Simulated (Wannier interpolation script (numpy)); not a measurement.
# RuN: a map of the Berry curvature

RuN (space group F4̄3m, No. 216); a = 4.564 Å. PBE with spin–orbit coupling in the unnamed code; Wannier functions on 5 × 5 × 5 k-points give the curvature at any point between. The map shows the z component of the Berry curvature of the filled states on the plane through Γ at right angles to [1 0 1], over one repeat of the reciprocal lattice. x, y and z run along the cube edges.

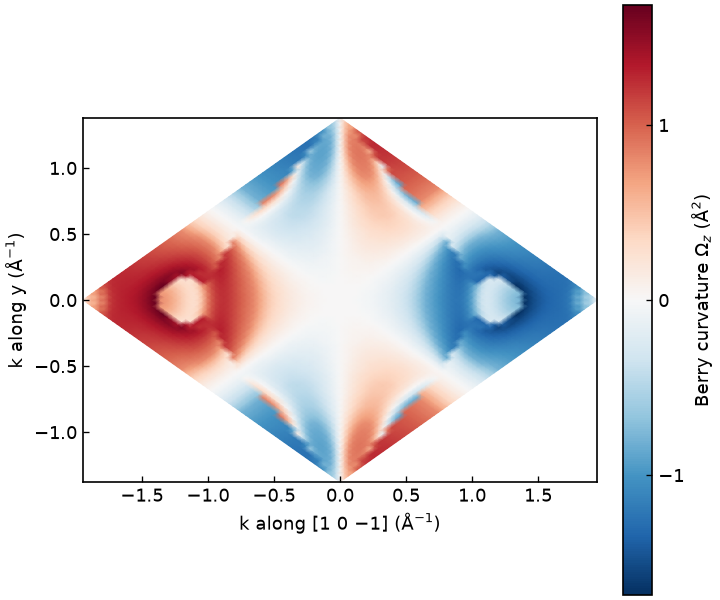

The curvature is uneven: 12 % of the points hold half of its total size. Sampled on 61 × 61 points, the values run from −9.3 to 9.3 Å², and the colour scale is logarithmic away from zero. The points lie 0.040 Å⁻¹ apart; finer structure doesn't show, so thin lines can break up into dashes, and the extremes depend on the spacing. Large values arise where a filled and an empty band nearly touch. Without magnetism the curvature is odd in k and cancels over the whole zone. It shows only where the crystal lacks a centre of inversion. The structure is taken as given: this run doesn't tell whether it is the form that the compound takes at room conditions.

Values given without a source come from calculations.

Run time: 53 s on 2 threads of Arm Neoverse V2, shared host (Wannier interpolation script, sums over meshes up to 120×120×120, PBE, spin-orbit, RuN, 2 atoms, k-mesh 5×5×5, cutoff 420 eV). The earlier runs whose files it reads are not counted.
